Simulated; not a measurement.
**C6H16Cl2N2Sn: one molecule under many settings**

How do the results and run time of C6H16Cl2N2Sn respond when the settings are drawn wide?

The runs use an electronic-structure code, Gaussian basis; the settings change from run to run.

## Step 1: The geometry

An earlier PBE0-D4 in a triple-zeta def2 set relaxation fixed the geometry. Sn takes a core potential in def2 sets; no spin-orbit term is included.

SMILES `CC(C)[NH][Sn]([Cl])([Cl])[NH]C(C)C`, 27 atoms, charge 0, spin multiplicity 1.

Atoms are counted from 1 here; the program's logs count them from 0.

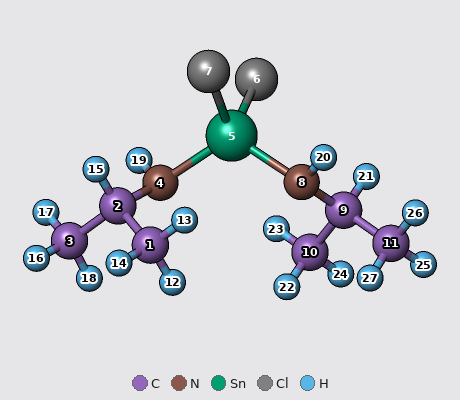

The structure; carbon purple, nitrogen brown, tin teal, chlorine grey, hydrogen blue; atoms are numbered from 1 in the order of the file.

## Step 2: PBE0/x2c-TZVPPall

Set apart from the defaults: a point charge of 2.00 e beside it, high accuracy.

The input, in.yaml:

```yaml
crystal:
  periodic: [false, false, false]
  atoms:
    - {symbol: C, position_ang: [-1.983991, -0.599011, 1.068024]}
    - {symbol: C, position_ang: [-1.642680, 0.668697, 1.827027]}
    - {symbol: C, position_ang: [-2.765243, 1.687569, 1.732595]}
    - {symbol: N, position_ang: [-0.426988, 1.265854, 1.270263]}
    - {symbol: Sn, position_ang: [1.262521, 0.199733, 1.186061]}
    - {symbol: Cl, position_ang: [2.924511, 1.836196, 1.114334]}
    - {symbol: Cl, position_ang: [1.551305, -1.126795, 3.084093]}
    - {symbol: N, position_ang: [1.435548, -1.106788, -0.317710]}
    - {symbol: C, position_ang: [1.821625, -0.641703, -1.651548]}
    - {symbol: C, position_ang: [0.846032, 0.417762, -2.126277]}
    - {symbol: C, position_ang: [1.839590, -1.835659, -2.590342]}
    - {symbol: H, position_ang: [-2.131819, -0.379688, 0.007739]}
    - {symbol: H, position_ang: [-1.193297, -1.352082, 1.147390]}
    - {symbol: H, position_ang: [-2.896883, -1.047064, 1.464998]}
    - {symbol: H, position_ang: [-1.509663, 0.404923, 2.887307]}
    - {symbol: H, position_ang: [-3.688980, 1.282297, 2.152006]}
    - {symbol: H, position_ang: [-2.518818, 2.597896, 2.285816]}
    - {symbol: H, position_ang: [-2.943103, 1.959186, 0.689153]}
    - {symbol: H, position_ang: [-0.236811, 2.170076, 1.687504]}
    - {symbol: H, position_ang: [2.006682, -1.890401, -0.021665]}
    - {symbol: H, position_ang: [2.828838, -0.197931, -1.644706]}
    - {symbol: H, position_ang: [-0.169367, 0.014873, -2.154554]}
    - {symbol: H, position_ang: [0.840295, 1.295294, -1.471653]}
    - {symbol: H, position_ang: [1.115159, 0.763354, -3.126197]}
    - {symbol: H, position_ang: [2.137471, -1.530029, -3.595986]}
    - {symbol: H, position_ang: [2.548246, -2.594972, -2.248707]}
    - {symbol: H, position_ang: [0.847921, -2.291887, -2.641466]}
basis:
  gaussian: {orbitals: x2c-TZVPPall, point_charges: [{charge: 2.00, position_ang: [7.767, -0.777, 0.059]}]}
hamiltonian: {xc: {name: PBE0}}
accuracy: high
```

Command:

```bash
$ dft run in.yaml --threads 11 --pin off --events-out ev --progress --plain --max-ram 110592MiB --backend cuda --devices 0, --max-vram 75GiB
```

The program printed:

```text
Functional definition: PBE0
  name "PBE0"
  cite "Adamo & Barone, J. Chem. Phys. 110, 6158 (1999) doi:10.1063/1.478522"
  cite "Perdew, Burke & Ernzerhof, Phys. Rev. Lett. 77, 3865 (1996) doi:10.1103/PhysRevLett.77.3865"
  parent pbe
  parameter a = 0.25
  parameter kappa = 0.804
  parameter beta = 0.06672455060314922
  exchange = (1 - a)*pbe_x(kappa = kappa, mu = beta*pi^2/3) + a*exact_x
  correlation = pbe_c(beta = beta)
11149 factors; integrals over basis functions are off by at most 5.7e-7 eV
mean field evaluation 1: about -202619.6236 eV, gradient 1.1e2 eV
mean field evaluation 2: about -202570.7000 eV, gradient 1.7e2 eV
mean field evaluation 4: about -202644.0035 eV, gradient 9.2e0 eV
mean field evaluation 8: about -202644.5111 eV, gradient 1.4e0 eV
mean field evaluation 16: about -202644.5158 eV, gradient 4.5e-4 eV
mean field -202644.51584296 eV, -7447.0485998427 hartree, gradient 2.8e-8 eV, S^2 0.000000; 0 other end points of the search recorded, 0 dependent functions left out
reference -202644.51584736 eV, -7447.0486000043 hartree; 75, 75 occupied and 541, 541 virtual orbitals, 11149 factors
Total energy: -202644.51584736 eV, -7447.0486000043 hartree
Relativity: scalar
```

Run time: 13 s. Hardware: 1 × H100 with 11 threads of AMD EPYC 7R13, shared host; peak host memory 3 GiB.

## Step 3: wB97X-V/STO-3G

Set apart from the defaults: atoms shaken by 0.15 Å, relativity set to none.

The input, in.yaml:

```yaml
crystal:
  periodic: [false, false, false]
  atoms:
    - {symbol: C, position_ang: [-1.957083, -0.799238, 0.994557]}
    - {symbol: C, position_ang: [-1.741951, 1.004363, 1.774354]}
    - {symbol: C, position_ang: [-3.058413, 1.437407, 1.588022]}
    - {symbol: N, position_ang: [-0.241464, 1.141557, 1.361105]}
    - {symbol: Sn, position_ang: [1.157219, 0.300934, 1.212669]}
    - {symbol: Cl, position_ang: [3.053476, 1.811474, 1.081383]}
    - {symbol: Cl, position_ang: [1.503218, -1.049901, 3.242362]}
    - {symbol: N, position_ang: [1.600932, -1.309314, -0.416666]}
    - {symbol: C, position_ang: [2.053179, -0.675906, -1.721773]}
    - {symbol: C, position_ang: [1.184197, 0.404032, -2.260837]}
    - {symbol: C, position_ang: [2.067299, -1.952721, -2.589282]}
    - {symbol: H, position_ang: [-2.340440, -0.462754, 0.082700]}
    - {symbol: H, position_ang: [-1.145827, -1.520823, 1.100325]}
    - {symbol: H, position_ang: [-3.037520, -1.200137, 1.365650]}
    - {symbol: H, position_ang: [-1.384788, 0.076413, 2.575418]}
    - {symbol: H, position_ang: [-3.665102, 1.165406, 2.000203]}
    - {symbol: H, position_ang: [-2.649476, 2.561682, 2.251348]}
    - {symbol: H, position_ang: [-3.038819, 2.129280, 0.528107]}
    - {symbol: H, position_ang: [-0.140159, 2.301466, 1.510968]}
    - {symbol: H, position_ang: [1.928046, -2.052092, 0.066808]}
    - {symbol: H, position_ang: [3.098469, -0.258457, -1.533057]}
    - {symbol: H, position_ang: [-0.233658, 0.127082, -2.014392]}
    - {symbol: H, position_ang: [0.849047, 1.426441, -1.647153]}
    - {symbol: H, position_ang: [1.235721, 0.931039, -3.055855]}
    - {symbol: H, position_ang: [2.309689, -1.408588, -3.727196]}
    - {symbol: H, position_ang: [2.607161, -2.619376, -2.167658]}
    - {symbol: H, position_ang: [0.771031, -2.351475, -2.582165]}
basis:
  gaussian: {orbitals: STO-3G}
hamiltonian: {xc: {name: wB97X-V}, pseudopotentials: {relativity: none}}
output: {forces: true}
```

Command:

```bash
$ dft run in.yaml --threads 11 --pin off --events-out ev --progress --plain --max-ram 110592MiB --backend cpu
```

The program printed, cut to the lines that bear on the results:

```text
Functional definition: wB97X-V
  name "wB97X-V"
  cite "Mardirossian & Head-Gordon, Phys. Chem. Chem. Phys. 16, 9904 (2014) doi:10.1039/C3CP54374A"
  cite "Becke, J. Chem. Phys. 107, 8554 (1997) doi:10.1063/1.475007"
  cite "Vydrov & Van Voorhis, J. Chem. Phys. 133, 244103 (2010) doi:10.1063/1.3521275"
[...]
      + integral(e_c_pw_opposite_spin*poly(b97_u_opposite, cos0, cos1)) + vv10(b, c)
1368 factors; integrals over basis functions are off by at most 4.5e-5 eV
428 factors; integrals over basis functions are off by at most 2.0e-6 eV
[...]
mean field -196416.26742395 eV, -7218.1646921025 hartree, gradient 5.8e-5 eV, S^2 0.000000; 0 other end points of the search recorded, 0 dependent functions left out
[...]
reference -196416.26742199 eV, -7218.1646920305 hartree; 75, 75 occupied and 26, 26 virtual orbitals, 1368 factors
Total energy: -196416.26742199 eV, -7218.1646920305 hartree
[...]
Atom 17 at    -3.038819     2.129280     0.528107 Å, force    -1.621155    -3.574234     3.079444 eV/Å
Atom 18 at    -0.140159     2.301466     1.510968 Å, force     0.207003    -3.972824    -0.774414 eV/Å
Atom 19 at     1.928046    -2.052092     0.066808 Å, force     3.652788    -5.149262     1.771603 eV/Å
Atom 20 at     3.098469    -0.258457    -1.533057 Å, force    -0.622818    -0.361498    -0.884140 eV/Å
Atom 21 at    -0.233658     0.127082    -2.014392 Å, force     5.947118    -0.091540    -2.125915 eV/Å
Atom 22 at     0.849047     1.426441    -1.647153 Å, force     2.901949    -3.027303     0.123190 eV/Å
Atom 23 at     1.235721     0.931039    -3.055855 Å, force     1.454307     2.659428    -8.732782 eV/Å
Atom 24 at     2.309689    -1.408588    -3.727196 Å, force    -0.383013    -3.528758     3.771156 eV/Å
Atom 25 at     2.607161    -2.619376    -2.167658 Å, force     5.519981    -6.358704     2.857247 eV/Å
Atom 26 at     0.771031    -2.351475    -2.582165 Å, force     5.735632     1.483268    -0.308070 eV/Å
Dipole moment:    -0.807744     0.460354    -0.619087 e Å
```

It took 4.4 s on 11 threads of AMD EPYC 7R13, shared host.

Largest force 41.420 eV/Å, dipole 5.37 D.

## Step 4: wB97X/def2-TZVP

This run has high accuracy.

The input, in.yaml:

```yaml
crystal:
  periodic: [false, false, false]
  atoms:
    - {symbol: C, position_ang: [-1.983991, -0.599011, 1.068024]}
    - {symbol: C, position_ang: [-1.642680, 0.668697, 1.827027]}
    - {symbol: C, position_ang: [-2.765243, 1.687569, 1.732595]}
    - {symbol: N, position_ang: [-0.426988, 1.265854, 1.270263]}
    - {symbol: Sn, position_ang: [1.262521, 0.199733, 1.186061]}
    - {symbol: Cl, position_ang: [2.924511, 1.836196, 1.114334]}
    - {symbol: Cl, position_ang: [1.551305, -1.126795, 3.084093]}
    - {symbol: N, position_ang: [1.435548, -1.106788, -0.317710]}
    - {symbol: C, position_ang: [1.821625, -0.641703, -1.651548]}
    - {symbol: C, position_ang: [0.846032, 0.417762, -2.126277]}
    - {symbol: C, position_ang: [1.839590, -1.835659, -2.590342]}
    - {symbol: H, position_ang: [-2.131819, -0.379688, 0.007739]}
    - {symbol: H, position_ang: [-1.193297, -1.352082, 1.147390]}
    - {symbol: H, position_ang: [-2.896883, -1.047064, 1.464998]}
    - {symbol: H, position_ang: [-1.509663, 0.404923, 2.887307]}
    - {symbol: H, position_ang: [-3.688980, 1.282297, 2.152006]}
    - {symbol: H, position_ang: [-2.518818, 2.597896, 2.285816]}
    - {symbol: H, position_ang: [-2.943103, 1.959186, 0.689153]}
    - {symbol: H, position_ang: [-0.236811, 2.170076, 1.687504]}
    - {symbol: H, position_ang: [2.006682, -1.890401, -0.021665]}
    - {symbol: H, position_ang: [2.828838, -0.197931, -1.644706]}
    - {symbol: H, position_ang: [-0.169367, 0.014873, -2.154554]}
    - {symbol: H, position_ang: [0.840295, 1.295294, -1.471653]}
    - {symbol: H, position_ang: [1.115159, 0.763354, -3.126197]}
    - {symbol: H, position_ang: [2.137471, -1.530029, -3.595986]}
    - {symbol: H, position_ang: [2.548246, -2.594972, -2.248707]}
    - {symbol: H, position_ang: [0.847921, -2.291887, -2.641466]}
basis:
  gaussian: {orbitals: def2-TZVP}
hamiltonian: {xc: {name: wB97X}}
accuracy: high
output: {forces: true}
```

Command:

```bash
$ dft run in.yaml --threads 11 --pin off --events-out ev --progress --plain --max-ram 110592MiB --backend cuda --devices 0, --max-vram 75GiB
```

The program printed, cut to the lines that bear on the results:

```text
Functional definition: wB97X
  name "wB97X"
  cite "Chai & Head-Gordon, J. Chem. Phys. 128, 084106 (2008) doi:10.1063/1.2834918"
  cite "Becke, J. Chem. Phys. 107, 8554 (1997) doi:10.1063/1.475007"
[...]
  # The coefficients of nought are those of the uniform gas.
[...]
      + exact_x_lr(omega)
[...]
      + integral(e_c_pw_opposite_spin*poly(b97_u_opposite, 1, cos1, cos2, cos3, cos4))
8892 factors; integrals over basis functions are off by at most 2.1e-7 eV
982 factors; integrals over basis functions are off by at most 2.2e-9 eV
[...]
mean field -40346.54568494 eV, -1482.7082060507 hartree, gradient 1.9e-8 eV, S^2 0.000000; 0 other end points of the search recorded, 0 dependent functions left out
[...]
reference -40346.54567940 eV, -1482.7082058471 hartree; 61, 61 occupied and 407, 407 virtual orbitals, 8892 factors
Total energy: -40346.54567940 eV, -1482.7082058471 hartree
[...]
Atom 17 at    -2.943103     1.959186     0.689153 Å, force     0.005867    -0.008063     0.014649 eV/Å
Atom 18 at    -0.236811     2.170076     1.687504 Å, force    -0.036680    -0.020581    -0.045941 eV/Å
Atom 19 at     2.006682    -1.890401    -0.021665 Å, force    -0.050695     0.006445    -0.036298 eV/Å
Atom 20 at     2.828838    -0.197931    -1.644706 Å, force    -0.027281    -0.012173     0.017178 eV/Å
Atom 21 at    -0.169367     0.014873    -2.154554 Å, force     0.002561    -0.003906     0.000871 eV/Å
Atom 22 at     0.840295     1.295294    -1.471653 Å, force    -0.002573    -0.000991    -0.020131 eV/Å
Atom 23 at     1.115159     0.763354    -3.126197 Å, force    -0.010385    -0.004389     0.014412 eV/Å
Atom 24 at     2.137471    -1.530029    -3.595986 Å, force    -0.006910    -0.013136     0.014665 eV/Å
Atom 25 at     2.548246    -2.594972    -2.248707 Å, force    -0.016520     0.015871    -0.005932 eV/Å
Atom 26 at     0.847921    -2.291887    -2.641466 Å, force     0.013164     0.010944     0.003235 eV/Å
Dipole moment:    -0.365009    -0.058198    -0.341743 e Å
```

Wall time 13 s (1 × H100 with 11 threads of AMD EPYC 7R13, shared host); peak host memory 2.7 GiB.

Largest force 0.254 eV/Å, dipole 2.42 D.

## Step 5: BHLYP/def2-TZVPP

Set apart from the defaults: charge +1, multiplicity 2, atoms shaken by 0.15 Å, D4 dispersion, relativity set to none, the search for lower states set to off.

The input, in.yaml:

```yaml
crystal:
  periodic: [false, false, false]
  atoms:
    - {symbol: C, position_ang: [-1.891971, -0.594911, 0.816535]}
    - {symbol: C, position_ang: [-1.588588, 0.609465, 1.826115]}
    - {symbol: C, position_ang: [-2.579469, 1.624309, 1.386016]}
    - {symbol: N, position_ang: [-0.309682, 1.418796, 1.074520]}
    - {symbol: Sn, position_ang: [1.406810, 0.067418, 1.184116]}
    - {symbol: Cl, position_ang: [2.843917, 1.971839, 1.025933]}
    - {symbol: Cl, position_ang: [1.558355, -1.054002, 2.858208]}
    - {symbol: N, position_ang: [1.340776, -1.014946, -0.147269]}
    - {symbol: C, position_ang: [1.933597, -0.558771, -1.639222]}
    - {symbol: C, position_ang: [0.823392, 0.505500, -2.153423]}
    - {symbol: C, position_ang: [1.765149, -2.186787, -2.656933]}
    - {symbol: H, position_ang: [-2.342571, -0.254133, 0.039915]}
    - {symbol: H, position_ang: [-1.052247, -1.181011, 0.815323]}
    - {symbol: H, position_ang: [-2.902110, -1.020774, 1.434961]}
    - {symbol: H, position_ang: [-1.520861, 0.332806, 2.675663]}
    - {symbol: H, position_ang: [-3.433763, 1.328508, 2.158552]}
    - {symbol: H, position_ang: [-2.521102, 2.603419, 2.335037]}
    - {symbol: H, position_ang: [-2.877761, 1.894701, 0.651567]}
    - {symbol: H, position_ang: [-0.463406, 2.208710, 1.635507]}
    - {symbol: H, position_ang: [1.926073, -1.808661, -0.157023]}
    - {symbol: H, position_ang: [2.927491, -0.075818, -1.820056]}
    - {symbol: H, position_ang: [-0.263879, -0.211835, -2.127412]}
    - {symbol: H, position_ang: [0.933582, 1.307482, -1.720510]}
    - {symbol: H, position_ang: [1.233692, 0.748912, -2.962323]}
    - {symbol: H, position_ang: [2.044791, -1.365489, -3.653684]}
    - {symbol: H, position_ang: [2.534769, -2.689691, -2.260406]}
    - {symbol: H, position_ang: [1.180416, -2.265660, -2.708929]}
basis:
  gaussian: {orbitals: def2-TZVPP}
total_charge: 1
magnetization: {spin_polarized: true, initial_magnetization: 1}
hamiltonian: {xc: {name: BHLYP}, dispersion: d4, pseudopotentials: {relativity: none}}
scf: {lower_state_search: off}
output: {forces: true}
```

Launched as before.

The program printed, cut to the lines that bear on the results:

```text
Functional definition: BHLYP
  name "BHLYP"
  cite "Becke, J. Chem. Phys. 98, 1372 (1993) doi:10.1063/1.464304"
  cite "Becke, Phys. Rev. A 38, 3098 (1988) doi:10.1103/PhysRevA.38.3098"
  cite "Lee, Yang & Parr, Phys. Rev. B 37, 785 (1988) doi:10.1103/PhysRevB.37.785"
[...]
3780 factors; their error is unknown
[...]
mean field -40303.05812101 eV, -1481.1100675531 hartree, gradient 1.3e-6 eV, S^2 0.758903; 0 other end points of the search recorded, 0 dependent functions left out
[...]
reference -40303.05841244 eV, -1481.1100782629 hartree; 61, 60 occupied and 545, 546 virtual orbitals, 3780 factors
Total energy: -40304.10814884 eV, -1481.1486553643 hartree
Atom 0 at    -1.891971    -0.594911     0.816535 Å, force    -2.157711    -0.434212     9.563629 eV/Å
Atom 1 at    -1.588588     0.609465     1.826115 Å, force    -0.289476     3.376508   -17.724601 eV/Å
[...]
Atom 19 at     1.926073    -1.808661    -0.157023 Å, force    -0.169382    -1.208324     1.214717 eV/Å
Atom 20 at     2.927491    -0.075818    -1.820056 Å, force    -0.640209    -1.085699     1.331181 eV/Å
Atom 21 at    -0.263879    -0.211835    -2.127412 Å, force     3.336212     3.281482    -0.412064 eV/Å
Atom 22 at     0.933582     1.307482    -1.720510 Å, force    -0.215381     7.824043     5.736933 eV/Å
Atom 23 at     1.233692     0.748912    -2.962323 Å, force     1.822917     1.314967    -7.801956 eV/Å
Atom 24 at     2.044791    -1.365489    -3.653684 Å, force    -0.339082    -3.732096     2.581602 eV/Å
Atom 25 at     2.534769    -2.689691    -2.260406 Å, force     1.735364    -2.274429     0.424931 eV/Å
Atom 26 at     1.180416    -2.265660    -2.708929 Å, force   -90.992660   -13.877120    -7.036828 eV/Å
Dipole moment:    -1.055244    -0.047638     0.083985 e Å
Checks for a lower state left out: stability, starts, cluster_reference, orbital_swaps, neighbouring_geometries, increment
```

Wall time 4.9 s (1 × H100 with 11 threads of AMD EPYC 7R13, shared host).

Largest force 93.791 eV/Å, ⟨S²⟩ 0.759.

## Step 6: revPBE/ANO-RCC-VTZP

Set apart from the defaults: atoms shaken by 0.15 Å.

The input, in.yaml:

```yaml
crystal:
  periodic: [false, false, false]
  atoms:
    - {symbol: C, position_ang: [-1.892508, -0.535390, 1.072321]}
    - {symbol: C, position_ang: [-1.538549, 0.644176, 1.823896]}
    - {symbol: C, position_ang: [-2.804187, 1.635192, 1.571416]}
    - {symbol: N, position_ang: [-0.509873, 1.425083, 1.300073]}
    - {symbol: Sn, position_ang: [1.179557, 0.183008, 1.056368]}
    - {symbol: Cl, position_ang: [3.020341, 1.707828, 0.876152]}
    - {symbol: Cl, position_ang: [1.455881, -0.873696, 3.353740]}
    - {symbol: N, position_ang: [1.484640, -1.255368, -0.410894]}
    - {symbol: C, position_ang: [1.710065, -0.707196, -1.758604]}
    - {symbol: C, position_ang: [1.012928, 0.454421, -2.079611]}
    - {symbol: C, position_ang: [1.809010, -2.000641, -2.387449]}
    - {symbol: H, position_ang: [-2.278955, -0.396189, 0.038028]}
    - {symbol: H, position_ang: [-1.199190, -1.520757, 1.349238]}
    - {symbol: H, position_ang: [-2.925939, -1.420322, 1.357124]}
    - {symbol: H, position_ang: [-1.535932, 0.582996, 3.086154]}
    - {symbol: H, position_ang: [-3.573817, 0.973380, 2.050434]}
    - {symbol: H, position_ang: [-2.761295, 2.555541, 2.191974]}
    - {symbol: H, position_ang: [-2.925108, 2.021323, 0.644671]}
    - {symbol: H, position_ang: [-0.245131, 2.201493, 1.483688]}
    - {symbol: H, position_ang: [1.993989, -2.027993, -0.324592]}
    - {symbol: H, position_ang: [2.560032, -0.200404, -1.562788]}
    - {symbol: H, position_ang: [-0.129160, -0.012118, -2.169172]}
    - {symbol: H, position_ang: [1.119517, 1.234260, -1.303132]}
    - {symbol: H, position_ang: [1.224249, 0.732657, -3.313526]}
    - {symbol: H, position_ang: [2.031722, -1.385747, -3.567767]}
    - {symbol: H, position_ang: [2.607262, -2.603663, -2.184644]}
    - {symbol: H, position_ang: [0.804167, -2.020282, -2.702164]}
basis:
  gaussian: {orbitals: ANO-RCC-VTZP}
hamiltonian: {xc: {name: revPBE}}
output: {forces: true}
```

Launched as before.

The program printed, cut to the lines that bear on the results:

```text
Functional definition: revPBE
  name "revPBE"
  cite "Zhang & Yang, Phys. Rev. Lett. 80, 890 (1998) doi:10.1103/PhysRevLett.80.890"
  cite "Perdew, Burke & Ernzerhof, Phys. Rev. Lett. 77, 3865 (1996) doi:10.1103/PhysRevLett.77.3865"
[...]
3976 factors; their error is unknown
[...]
mean field -202648.87401612 eV, -7447.2087597523 hartree, gradient 2.8e-5 eV, S^2 0.000000; 0 other end points of the search recorded, 0 dependent functions left out
[...]
reference -202648.87416497 eV, -7447.2087652223 hartree; 75, 75 occupied and 525, 525 virtual orbitals, 3976 factors
Total energy: -202648.87416497 eV, -7447.2087652223 hartree
Relativity: scalar
Atom 0 at    -1.892508    -0.535390     1.072321 Å, force    -1.584049    -7.515861     0.275719 eV/Å
Atom 1 at    -1.538549     0.644176     1.823896 Å, force    -3.634525     4.420027     3.884975 eV/Å
[...]
Atom 17 at    -2.925108     2.021323     0.644671 Å, force    -0.553422     0.302456    -3.570517 eV/Å
Atom 18 at    -0.245131     2.201493     1.483688 Å, force     3.452957    12.646512     3.784803 eV/Å
Atom 19 at     1.993989    -2.027993    -0.324592 Å, force     2.814541    -3.811803     1.546089 eV/Å
Atom 20 at     2.560032    -0.200404    -1.562788 Å, force     4.871452     0.741339    -0.278067 eV/Å
Atom 21 at    -0.129160    -0.012118    -2.169172 Å, force     1.498056     2.031763     0.319833 eV/Å
Atom 22 at     1.119517     1.234260    -1.303132 Å, force    -0.192525     0.201242    -0.848142 eV/Å
Atom 23 at     1.224249     0.732657    -3.313526 Å, force    -0.270543    -0.113284     3.578005 eV/Å
Atom 24 at     2.031722    -1.385747    -3.567767 Å, force     0.422611    -2.268206     1.956898 eV/Å
Atom 25 at     2.607262    -2.603663    -2.184644 Å, force     1.447172    -2.161895     0.578383 eV/Å
Atom 26 at     0.804167    -2.020282    -2.702164 Å, force    -1.702206    -2.734409     0.009920 eV/Å
Dipole moment:    -0.551299    -0.085414    -0.772278 e Å
```

Run time: 9.5 s. Hardware: 1 × H100 with 11 threads of AMD EPYC 7R13, shared host; peak host memory 1.9 GiB.

Largest force 15.247 eV/Å, dipole 4.58 D.

(Continued in part 2 of 2.)
